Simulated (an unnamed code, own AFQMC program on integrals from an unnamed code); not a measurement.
# SiNF (triplet): AFQMC on the coupled-cluster ladder at distance N2–Si3 = 1.670 Å, cc-pVDZ, part 2 of 2

unnamed code, Gaussian basis, and an in-house AFQMC program on its integrals; all values are calculated; cc-pVDZ, frozen cores. The steps go on from the part before.

## 8. CCSD(T) on UHF

in.yaml

```yaml
crystal:
  periodic: [false, false, false]
  atoms:
    - {symbol: F, position_ang: [0.000000, 0.363379, 1.250957]}
    - {symbol: N, position_ang: [0.000000, 0.458595, -1.488424]}
    - {symbol: Si, position_ang: [0.000000, -0.474516, -0.103907]}
basis:
  gaussian: {orbitals: cc-pVDZ}
magnetization: {spin_polarized: true, initial_magnetization: 2}
correlation: {method: ccsd_t, electrons: outside_noble_gas, hamiltonian_folder: ham}
```

The run is started by

```sh
> dft run in.yaml --threads 1 --pin off --events-out ev --progress --plain --max-ram 1382MiB
```

Log:

```text
Functional definition: HF
  name "HF"
  cite "Fock, Z. Phys. 61, 126 (1930) doi:10.1007/BF01340294"
  parent pbe
  exchange = exact_x
  correlation = 0
450 factors; integrals over basis functions are off by at most 6.4e-4 eV
mean field evaluation 1: about -12045.2104 eV, gradient 2.1e1 eV
mean field evaluation 2: about -12045.2692 eV, gradient 2.1e1 eV
mean field evaluation 4: about -12047.6063 eV, gradient 2.6e0 eV
mean field evaluation 8: about -12047.7402 eV, gradient 8.9e-1 eV
mean field evaluation 16: about -12047.8194 eV, gradient 5.4e-4 eV
mean field evaluation 32: about -12047.8194 eV, gradient 9.3e-4 eV
mean field evaluation 64: about -12047.7672 eV, gradient 6.8e-1 eV
mean field evaluation 96: about -12047.8140 eV, gradient 5.2e-1 eV
mean field evaluation 128: about -12048.1796 eV, gradient 3.2e-3 eV
mean field evaluation 160: about -12047.8194 eV, gradient 1.9e-3 eV
mean field evaluation 192: about -12048.2489 eV, gradient 1.2e0 eV
mean field evaluation 224: about -12048.2367 eV, gradient 5.2e-1 eV
mean field evaluation 256: about -12043.3531 eV, gradient 1.3e1 eV
mean field evaluation 288: about -12048.2282 eV, gradient 3.5e-1 eV
mean field evaluation 320: about -12042.3619 eV, gradient 8.6e0 eV
mean field evaluation 352: about -12048.2677 eV, gradient 1.2e-3 eV
mean field evaluation 384: about -12045.4525 eV, gradient 1.5e0 eV
mean field evaluation 416: about -12043.9470 eV, gradient 7.2e0 eV
mean field evaluation 448: about -12041.3630 eV, gradient 2.4e1 eV
mean field evaluation 480: about -12047.8999 eV, gradient 1.3e0 eV
mean field evaluation 512: about -12044.9246 eV, gradient 1.0e-1 eV
mean field evaluation 544: about -12045.6017 eV, gradient 6.8e-3 eV
mean field evaluation 576: about -12042.0797 eV, gradient 1.3e1 eV
mean field evaluation 608: about -12048.1600 eV, gradient 3.6e-1 eV
mean field evaluation 640: about -12043.3246 eV, gradient 4.3e-1 eV
mean field evaluation 672: about -12044.8770 eV, gradient 5.4e-4 eV
mean field evaluation 704: about -12047.8173 eV, gradient 1.7e-1 eV
mean field evaluation 736: about -12045.4595 eV, gradient 6.2e0 eV
mean field evaluation 768: about -12043.9449 eV, gradient 1.7e-2 eV
mean field evaluation 800: about -12044.6695 eV, gradient 5.0e0 eV
mean field -12048.26768388 eV, -442.7656707735 hartree, gradient 3.6e-6 eV, S^2 2.262402; 18 other end points of the search recorded, 0 dependent functions left out
determinant -12048.26768388 eV, -442.7656707735 hartree, with singles and doubles -12058.77584700 eV, -443.1518386455 hartree
determinant -12048.17960968 eV, -442.7624341064 hartree, with singles and doubles -12058.76213956 eV, -443.1513349063 hartree
determinant -12047.81936902 eV, -442.7491955062 hartree, with singles and doubles -12058.91290610 eV, -443.1568754744 hartree
determinant -12046.72678969 eV, -442.7090439566 hartree, with singles and doubles -12057.59938991 eV, -443.1086046448 hartree
determinant -12045.60169194 eV, -442.6676973768 hartree, with singles and doubles -12055.44310566 eV, -443.0293626603 hartree
determinant -12044.92030572 eV, -442.6426568949 hartree, with singles and doubles -12056.25361952 eV, -443.0591484950 hartree
determinant -12044.87703986 eV, -442.6410669041 hartree, with singles and doubles -12055.49731440 eV, -443.0313547947 hartree
determinant -12048.26768388 eV, -442.7656707735 hartree, with singles and doubles -12058.86406927 eV, -443.1550807540 hartree
determinant -12048.17960968 eV, -442.7624341064 hartree, with singles and doubles -12058.79358114 eV, -443.1524903629 hartree
determinant -12047.81936902 eV, -442.7491955062 hartree, with singles and doubles -12058.92906775 eV, -443.1574694041 hartree
mean field evaluation 832: about -12047.8194 eV, gradient 6.5e-6 eV
7 core orbitals not correlated: weight in the atoms' cores, before any rotation towards them, 1.000 or more for the frozen orbitals, at most 0.000 for the correlated occupied ones
reference -12047.81936902 eV, -442.7491955062 hartree; 9, 7 occupied and 30, 32 virtual orbitals, 450 factors
second order -10.29755289 eV of doubles, -0.00000000 eV of singles
cycle   1  -11.10969575 eV  change    3.0e-6 eV  update   2.5e-6
perturbative correction -0.34193513 eV, -0.0125658841 hartree
Total energy: -12059.27099990 eV, -443.1700351788 hartree
```

It took 7.5 s on 1 thread of AMD EPYC 9R45 (Zen 5), shared host.

From the report: ⟨S²⟩ of the determinant 2.134 (pure triplet: 2.00); correlation -11.4516 eV; T1 0.040; largest double amplitude 0.08.

This run also writes the integrals to the folder ham.

## 9. Phaseless AFQMC, CISD trial on UHF

It reads the integrals that the CCSD(T) run on this determinant wrote.

The run is started by

```sh
> afqmc ham --method phaseless --trial cisd --walkers 60 --populations 1 --least-time 40 --time-step 0.005 --steps-per-block 50 --equilibration-blocks 28 --max-blocks 300 --target-error 0.00048 --factor-cut 1e-05 --start spin_pure --seed 2006 --release-times 0.24,0.51,0.99,1.62,2.4 --release-step 0.03 --release-every 4 --taylor-order 6
```

Log:

```text
orbitals 39  electrons 9 7  factors 288 of 450
reference energy -442.74919551 Eh
CCSD correlation -0.40827366 Eh in 17 cycles, weight of the determinant in the CISD state 0.8188
energy of the start -443.145490 Eh
 block  time / (1/Eh)  mean weight  energy / Eh
     1     0.250  1.0009  -443.146135
     2     0.500  1.0025  -443.149076
     3     0.750  1.0027  -443.161965
     4     1.000  0.9989  -443.174669
     5     1.250  1.0043  -443.168195
     6     1.500  0.9980  -443.171475
     7     1.750  1.0013  -443.168871
     8     2.000  1.0002  -443.172859
     9     2.250  1.0015  -443.176348
    10     2.500  0.9977  -443.164257
    17     4.250  0.9990  -443.176036
    25     6.250  1.0029  -443.177736
    33     8.250  0.9979  -443.200193
    41    10.250  0.9969  -443.155486
    49    12.250  0.9967  -443.183318
    57    14.250  0.9964  -443.178771
    65    16.250  0.9953  -443.169115
    73    18.250  0.9986  -443.164208
    81    20.250  0.9981  -443.161505
    89    22.250  0.9984  -443.164015
    97    24.250  1.0027  -443.183014
   105    26.250  0.9978  -443.173106
   113    28.250  1.0043  -443.201705
   121    30.250  1.0032  -443.163724
   129    32.250  0.9976  -443.175544
   137    34.250  1.0032  -443.172855
   145    36.250  0.9975  -443.173448
   153    38.250  1.0039  -443.169858
   161    40.250  1.0021  -443.163885
   169    42.250  0.9983  -443.169407
   177    44.250  0.9972  -443.176170
   185    46.250  0.9996  -443.162507
   193    48.250  0.9974  -443.154763
   201    50.250  1.0015  -443.171713
   209    52.250  0.9985  -443.174898
   217    54.250  1.0014  -443.167205
   225    56.250  0.9969  -443.158961
   233    58.250  1.0007  -443.175923
   241    60.250  0.9996  -443.170758
   249    62.250  1.0007  -443.184881
   257    64.250  0.9980  -443.165582
   265    66.250  1.0040  -443.161176
   273    68.250  1.0016  -443.171582
   281    70.250  1.0029  -443.177853
   289    72.250  1.0009  -443.164173
   297    74.250  1.0013  -443.171056
   305    76.250  1.0011  -443.187151
   313    78.250  0.9977  -443.171041
   321    80.250  0.9988  -443.170172
blocks merged  error / Eh  count
     1  0.000628  300
     2  0.000734  150
     4  0.000816  75
     8  0.000883  37
    16  0.001027  18
    32  0.001152  9
released: time / (1/Eh)  energy / Eh  error  mean overlap
  0.24  -443.172815  0.001148  1.0028
  0.51  -443.172667  0.000906  0.9977
  0.99  -443.173108  0.001242  0.9906
  1.62  -443.174511  0.001675  0.9936
  2.40  -443.172708  0.002163  0.9851
energy -443.173430 +/- 0.001027 Eh
```

Energy -12059.3634 ± 0.0279 eV. Caveats: constraint bias not in the error; error above the target.

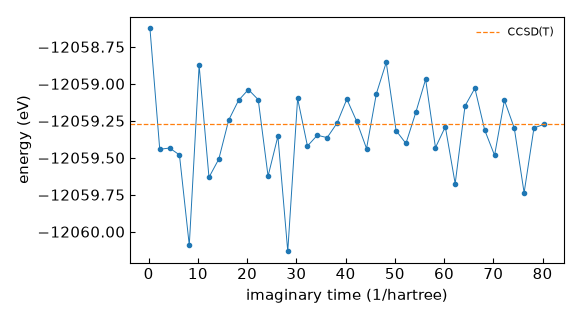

Block energies along the walk.

## 10. Phaseless AFQMC, single-determinant trial on UHF

It reads the integrals that the CCSD(T) run on this determinant wrote.

The run is started by

```sh
> afqmc ham --method phaseless --trial hf --walkers 120 --populations 1 --least-time 40 --time-step 0.005 --steps-per-block 20 --equilibration-blocks 112 --max-blocks 600 --target-error 0.00144 --factor-cut 1e-05 --start spin_pure --seed 2694 --taylor-order 6
```

Log:

```text
orbitals 39  electrons 9 7  factors 288 of 450
reference energy -442.74919551 Eh
CCSD correlation -0.40827366 Eh in 17 cycles, weight of the determinant in the CISD state 0.8188
energy of the start -442.752619 Eh
 block  time / (1/Eh)  mean weight  energy / Eh
     1     0.100  1.0022  -442.887138
     2     0.200  1.0082  -442.954267
     3     0.300  1.0019  -443.012180
     4     0.400  1.0027  -443.065002
     5     0.500  1.0021  -443.085633
     6     0.600  1.0033  -443.114892
     7     0.700  1.0028  -443.166766
     8     0.800  1.0006  -443.184350
     9     0.900  1.0024  -443.124156
    10     1.000  0.9969  -443.140026
    18     1.800  0.9953  -443.117317
    35     3.500  1.0022  -443.177396
    52     5.200  1.0004  -443.128102
    69     6.900  1.0003  -443.128926
    86     8.600  1.0027  -443.224179
   103    10.300  0.9995  -443.174333
   120    12.000  1.0018  -443.142219
   137    13.700  0.9991  -443.227132
   154    15.400  1.0019  -443.183962
   171    17.100  0.9988  -443.168733
   188    18.800  0.9974  -443.185938
   205    20.500  1.0037  -443.152254
   222    22.200  1.0032  -443.153592
   239    23.900  0.9997  -443.140386
   256    25.600  1.0004  -443.140071
   273    27.300  1.0021  -443.165284
   290    29.000  1.0026  -443.131118
   307    30.700  0.9999  -443.143951
   324    32.400  0.9995  -443.141517
   341    34.100  0.9986  -443.151258
   358    35.800  1.0008  -443.172323
   375    37.500  0.9991  -443.144529
   392    39.200  1.0041  -443.151455
   409    40.900  1.0027  -443.196865
   426    42.600  1.0019  -443.134406
   443    44.300  0.9971  -443.164429
   460    46.000  1.0024  -443.229461
   477    47.700  1.0017  -443.134549
   494    49.400  0.9986  -443.205435
   511    51.100  1.0026  -443.172012
   528    52.800  0.9995  -443.183569
   545    54.500  0.9990  -443.164589
   562    56.200  1.0027  -443.183728
   579    57.900  0.9995  -443.116477
   596    59.600  0.9999  -443.144486
   613    61.300  1.0027  -443.155271
   630    63.000  1.0006  -443.173887
   647    64.700  1.0003  -443.188979
   664    66.400  1.0007  -443.174862
   681    68.100  0.9992  -443.116749
   698    69.800  1.0002  -443.133853
blocks merged  error / Eh  count
     1  0.001195  600
     2  0.001534  300
     4  0.001948  150
     8  0.002215  75
    16  0.002621  37
    32  0.002628  18
    64  0.002977  9
energy -443.159422 +/- 0.002628 Eh
```

Energy -12058.9822 ± 0.0715 eV. Caveats: constraint bias not in the error; error above the target.

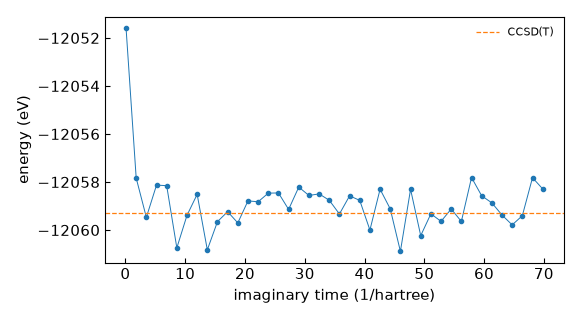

Block energies along the walk.

## 11. Free-projection AFQMC, CISD trial on UHF

It reads the integrals that the CCSD(T) run on this determinant wrote.

The run is started by

```sh
> afqmc ham --method free --trial cisd --walkers 60 --time-step 0.03 --max-blocks 80 --target-error 0.00048 --factor-cut 1e-05 --seed 6145 --times 0,0.21,0.42,0.81,1.2,1.8,2.4,3 --taylor-order 8
```

Log:

```text
orbitals 39  electrons 9 7  factors 288 of 450
reference energy -442.74919551 Eh
CCSD correlation -0.40827366 Eh in 17 cycles, weight of the determinant in the CISD state 0.8188
repeat  energy at the last time / Eh  error
    10  -443.164270  0.005907
    20  -443.169071  0.004717
    30  -443.170841  0.003815
    40  -443.171933  0.003221
    50  -443.170245  0.002645
    60  -443.169893  0.002318
    70  -443.170627  0.002077
    80  -443.170544  0.001948
time / (1/Eh)  energy / Eh  error  mean overlap
  0.00  -443.157871  0.000549  1.2213
  0.21  -443.164816  0.000551  1.2240
  0.42  -443.166983  0.000586  1.2282
  0.81  -443.169624  0.000804  1.2377
  1.20  -443.171681  0.001057  1.2274
  1.80  -443.172016  0.001128  1.2180
  2.40  -443.171086  0.001422  1.2553
  3.00  -443.170544  0.001948  1.2955
energy -443.170544 +/- 0.001948 Eh
```

Energy -12059.2848 ± 0.0530 eV. The run doesn't count as converged. Caveats: remainder of the start not in the error; start is not spin pure; error above the target.

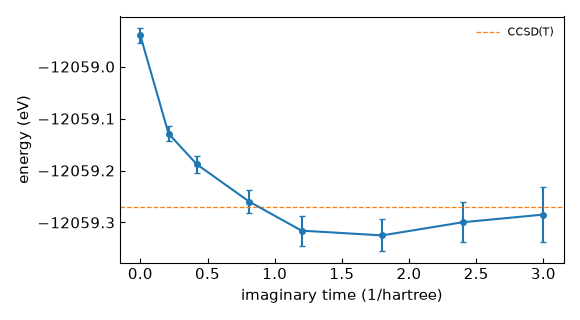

Energy against projection time, with error bars.

## 12. AFQMC on the ladder

On the UHF determinant, counted from CCSD(T) (a yardstick, not exact):

| level | energy (eV) | from CCSD(T) (kcal/mol) | statistical error (kcal/mol) |
| --- | --- | --- | --- |
| HF | -12047.8194 | +264.08 |  |
| MP2 | -12058.1169 | +26.61 |  |
| CCSD | -12058.9291 | +7.89 |  |
| CCSD(T) | -12059.2710 | 0.00 |  |
| Phaseless AFQMC, CISD trial, step 0.005, 60 walkers | -12059.3634 | -2.13 | 0.64 |
| Phaseless AFQMC, single-determinant trial, step 0.005, 120 walkers | -12058.9822 | +6.66 | 1.65 |

The functionals' totals stand on their own zeros and serve differences with other points: PBE -12073.350 eV; r2SCAN -12079.017 eV; PBE0 -12073.869 eV; B3LYP -12081.979 eV; wB97M-V -12079.966 eV; B2PLYP -12074.696 eV.

## 13. Outcome

This closing draws on all 2 parts.

| quantity | value |
| --- | --- |
| Phaseless AFQMC, CISD trial on UHF from CCSD(T) | -2.13 ± 0.64 kcal/mol |
| Phaseless AFQMC, single-determinant trial on UHF from CCSD(T) | +6.66 ± 1.65 kcal/mol |

**Reading.** On UHF the phaseless walk with the CISD trial lies -2.13 kcal/mol from CCSD(T), 3 times its error bar. A single-determinant trial moves the result by +8.79 kcal/mol. Error bars are statistical and leave out the constraint, the time step and what remains of the start.
